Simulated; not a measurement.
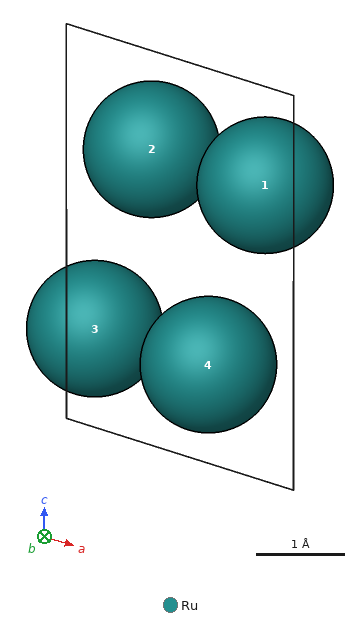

Figure 1. The input geometry (spheres-only view of the cell of the calculation, along the b axis; atoms are numbered from 1 in the order of the input).

**Single-point calculation of Ru**

- system: Ru (P6₃/mmc, 4 atoms in the cell)
- method: DFT PBE, scalar-relativistic, plane waves, PAW, no spin polarisation

The structure derives from an entry of the Crystallography Open Database. It belongs to a series of runs on one base structure; here: the relaxed cell repeated 2 times. Figures and captions count atoms from 1; the log counts them from 0 in places.

Input file:
```yaml
crystal:
  lattice:
    - [-2.7200250909, 0.0, 0.0]
    - [0.0, 4.7112216553, 0.0]
    - [1.3600125454, -2.3556108276, -4.2967694966]
  atoms:
    - { symbol: Ru, position: [0.875, 0.2083333333, 0.75] }
    - { symbol: Ru, position: [0.375, 0.7083333333, 0.75] }
    - { symbol: Ru, position: [0.125, 0.7916666667, 0.25] }
    - { symbol: Ru, position: [0.625, 0.2916666667, 0.25] }
basis:
  ecutwfc: 420
kpoints:
  mp_grid: { grid: [14, 14, 14] }
hamiltonian:
  xc: pbe
scf:
  occupations: { method: gaussian, width: 0.15 }
output:
  forces: true
  stress: true
  eigenvalues: true
  write_density: true
  write_potential: true
  elf: true
  volumetric_format: npy
```

Machine: 1 thread of Arm Neoverse V1, 24 GiB of memory available, shared host.

Run as:
```bash
dft run input.yaml --threads 1 --pin off --max-ram 2560MiB --backend cpu --events-out ev --progress --plain --runs-dir out
```

What the program printed:
```
Engine: dft, aarch64-unknown-linux-gnu
Pseudopotentials: kind: paw
Pseudopotential: Ru, paw, valence charge 16, recommended cutoff 420 eV (normal), Ru.paw
Functional definition: PBE
  parameter kappa = 0.804
  parameter beta = 0.06672455060314922
  exchange = pbe_x(kappa = kappa, mu = beta*pi^2/3)
  correlation = pbe_c(beta = beta)
Crystal: 4 atoms, lattice volume = 55.062 Å³
Basis set: ecut = 420 eV, 1069 PW (Γ), exchange–correlation on 40×64×72 points (8 copies of the dense FFT grid, shifted against one another)
Bands: 39, of which v1, the nominal top of the filled ones, is band 32 counted from 1 (31 counted from 0)
Symmetry: 16 space group operations
Space group: P63/mmc (ITA 194), of the structure as read, at distance tolerance 3.8e-5 Å
k-points: 428 of 2744
Non-local potential: Ru, projectors of the file, l = 0: 3, l = 1: 2, l = 2: 2, l = 3: 1
PAW form: soft (Blöchl's): semilocal exchange-correlation on the pseudo side does not see the compensation charge
PAW one-centre angular grid: Ru, 590 points (default); XC on 64 Gauss nodes
Initial density: superposition of atomic densities (neutral atoms: chi_scale 0, normalization atom), corrected by the library's trained network
Initial wavefunctions: pseudopotential atomic-orbital guess
Functional: x = pbe(κ = 0.804, μ = 0.2195149727645171), c = pbe(β = 0.06672455060314922)
SCF iter   1: F=—  HF=-23514.761721 eV  |F-HF|=—  |Δ(HF+E_count)|=         —  Δρ=6.39e-3  dr2=4.53e-3  ethr=1.77e-3  ⟨swp⟩=4.9  Hψ=55064  notcnv=0
preconditioner: auto → Kerker (q_TF=auto, 2.798 Å⁻¹)  [metal: Δε(μ)=0.001 eV  Ē_g=5.096 eV  σ=0.150 eV  W_gap=0.00  n_scr=20 (ndim 8)  ℏωp=28.3 eV  f_vac=0.000  D(μ)=3.53/eV (n_scr^D=38)]
SCF iter   2: F=—  HF=-23514.767627 eV  |F-HF|=—  |Δ(HF+E_count)|=   5.91e-3  Δρ=3.76e-3  dr2=1.63e-3  ethr=7.09e-6  ⟨swp⟩=2.1  Hψ=31184  notcnv=0
SCF iter   3: F=—  HF=-23514.769830 eV  |F-HF|=—  |Δ(HF+E_count)|=   2.20e-3  Δρ=2.47e-4  dr2=1.27e-5  ethr=2.55e-6  ⟨swp⟩=2.0  Hψ=22506  notcnv=0
SCF iter   4: F=—  HF=-23514.769826 eV  |F-HF|=—  |Δ(HF+E_count)|=   3.92e-6  Δρ=6.07e-5  dr2=9.73e-7  ethr=1.99e-8  ⟨swp⟩=2.0  Hψ=29904  notcnv=0
iter 5 did not close the SCF: its close was put off for the readings that it lacked (scf_convergence_deferred on its scf_iter line)
SCF iter   5: F=-23514.769826 eV  HF=-23514.769826 eV  |F-HF|=2.02e-8  |Δ(HF+E_count)|=   1.74e-7  Δρ=1.53e-5  dr2=9.01e-8  ethr=1.52e-9  ⟨swp⟩=2.1  Hψ=20867  notcnv=0
SCF iter   6: F=-23514.769826 eV  HF=-23514.769826 eV  |F-HF|=9.57e-10  |Δ(HF+E_count)|=   9.91e-9  Δρ=2.44e-6  dr2=2.79e-9  ethr=1.41e-10  ⟨swp⟩=8.0  Hψ=101522  notcnv=0
SCF 1 converged in 6 iterations: F = -23514.769826 eV  dr2 = 2.79e-9
  greatest PAW one-centre occupation: 0.998 electrons in one spin orbital (limit 2), on the Ru atom at site 3 (counted from 0), in its partial waves of l = 0
```

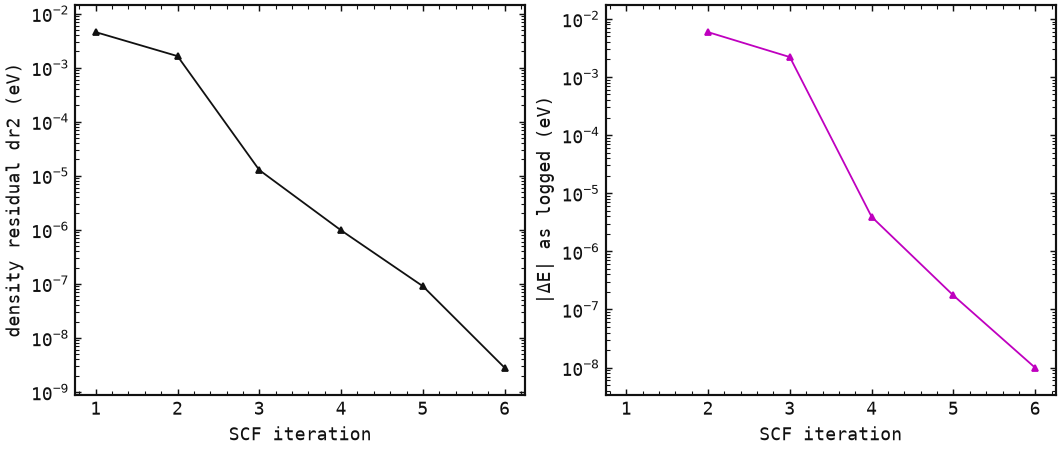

Figure 2. Convergence of the self-consistent field: density residual dr2 and size of the energy change against the SCF iteration. The residual falls at every step.

```
SCF converged after 6 iterations
Free energy (F): -23514.769826 eV
Harris-Foulkes:  -23514.769826 eV  (|F-HF|=9.57e-10)
Internal energy: -23514.730044 eV  (E = F + TS)
E sigma→0 (E₀):  -23514.749935 eV
Entropy (-TS):   -0.039782 eV (-9.946 meV/atom)
Fermi energy:    23.128337 eV
--- Per-component energies (eV) ---
  E_band       = -235.040395
  E_kinetic    = 2055.275608
  E_local      = -5088.173960  (includes V_loc(G=0)·N_el)
  E_nonlocal   = 1371.558019
  E_hartree    = 1634.536965
  E_xc         = -762.013436
  E_vxc        = -956.673574  (∫ρ·V_xc dr)
  E_paw        = -13842.559192  (= ΣΔE_a)
  E_vpaw       = -886.099017  (= ΣTr[D̂ρ^β])
  E_aug_tail   = -0.000755  (compensation charges beyond the density's cutoff)
  E_ewald      = -8883.353293
  E_smearing   = -0.039782  (= −TS)
  E_closure    = 0.000000  (closes the sum)
  Σ components = -23514.769826   (vs F -23514.769826, Δ=0.00e0)
--- Forces (eV/Å), atoms counted from 1 ---
  atom   1  Ru     0.00000000     0.01261212     0.00000000
  atom   2  Ru     0.00000000     0.01261212     0.00000000
  atom   3  Ru     0.00000000    -0.01261212    -0.00000000
  atom   4  Ru    -0.00000000    -0.01261212    -0.00000000
  max |Σ_I F_I| component: 0.00e0 eV/Å
--- Stress (GPa, compression-positive) ---
        0.396008       0.000000      -0.000000
        0.000000       0.101154       0.000000
       -0.000000       0.000000      -0.287963
  P = ⅓ Tr σ = 0.0697 GPa (0.697 kbar)
--- Band table (eV; the first three rows and the last of 428) ---
  k-point 0: bands = ["-49.9828", "-49.7878", "-49.7864", "-49.7864", "-20.4483", "-20.3488", "-20.3488", "-19.6397", "-19.6397", "-19.6263", "-19.6263", "-19.5567", "-19.5539", "-19.3919", "-19.3890", "-19.3484", "15.2242", "17.0302", "17.1813", "17.1813", "18.6935", "18.6935", "20.5802", "20.5811", "20.7701", "21.2505", "21.2513", "21.7494", "21.7510", "22.0850", "22.0850", "23.5640", "23.5640", "24.2845", "24.2862", "24.4238", "24.7592", "24.7592", "26.4671"]
  k-point 1: bands = ["-49.9804", "-49.7935", "-49.7903", "-49.7793", "-20.4351", "-20.3666", "-20.3180", "-19.6700", "-19.6690", "-19.6093", "-19.5972", "-19.5547", "-19.5518", "-19.3940", "-19.3911", "-19.3629", "15.2812", "17.0233", "17.0491", "17.3640", "18.5394", "18.8896", "20.5421", "20.5429", "20.7414", "21.2162", "21.2170", "21.6086", "21.8321", "21.8335", "22.5993", "22.8770", "24.2250", "24.2887", "24.2904", "24.2929", "24.7245", "24.7947", "25.7684"]
  k-point 2: bands = ["-49.9733", "-49.8003", "-49.7976", "-49.7725", "-20.3962", "-20.3706", "-20.2766", "-19.7233", "-19.6986", "-19.5825", "-19.5803", "-19.5486", "-19.5458", "-19.4054", "-19.4001", "-19.3973", "15.4488", "16.9348", "17.1028", "17.4681", "18.5589", "19.0340", "20.4581", "20.4587", "20.6602", "21.1207", "21.1214", "21.1853", "22.0474", "22.0487", "22.2917", "23.1309", "23.6960", "24.2930", "24.2946", "24.6937", "24.8286", "24.9346", "25.1173"]
  k-point 427: bands = ["-49.8114", "-49.8063", "-49.7665", "-49.7614", "-20.3591", "-20.3370", "-20.2262", "-20.1749", "-19.8518", "-19.7854", "-19.7475", "-19.7262", "-19.5912", "-19.5810", "-19.5563", "-19.5344", "16.9323", "17.0196", "17.3058", "17.4216", "18.8370", "18.8681", "19.0425", "19.3003", "20.5377", "20.8248", "21.6667", "21.8762", "23.4948", "23.6493", "24.1092", "24.2624", "24.6720", "24.6733", "24.8593", "24.8846", "25.7099", "26.2904", "28.2119"]
```

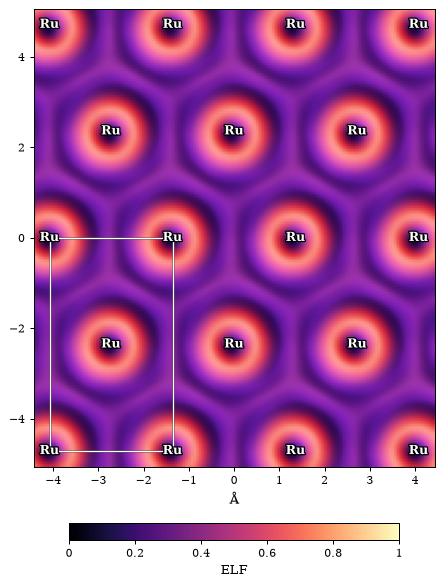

Figure 3. Electron localisation function on the (001) plane of the calculation cell. Ru–Ru (2.72 Å): the ELF is about 0.30 at the midpoint (no localised pair between them). The strong features right at Ru lie inside the PAW spheres (semicore, d or f shells) and say nothing about bonding. In a PAW calculation such maps are meaningful between the atoms, not at the nuclei.

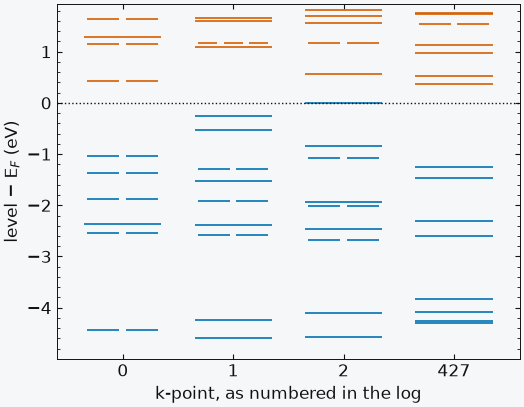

Figure 4. Kohn–Sham levels near the Fermi level (dotted) at the few k-points that the log prints; levels within 0.02 eV of each other stand side by side. The system is metallic on the full mesh.

Summary:

```json
{"quantity": "outcome", "value": "converged"}
{"quantity": "space group (tolerance 0.01 Å)", "value": "P6₃/mmc (194)"}
{"quantity": "electrons treated", "value": "64"}
{"quantity": "free energy", "value": "−23514.7698 eV"}
{"quantity": "Fermi energy", "value": "23.128 eV"}
{"quantity": "gap on the k-point mesh", "value": "none (metallic)"}
{"quantity": "pressure", "value": "0.07 GPa"}
{"quantity": "largest force (length of the vector)", "value": "0.013 eV/Å"}
{"quantity": "wall time", "value": "54 s"}
{"quantity": "peak memory", "value": "0.77 GiB"}
```
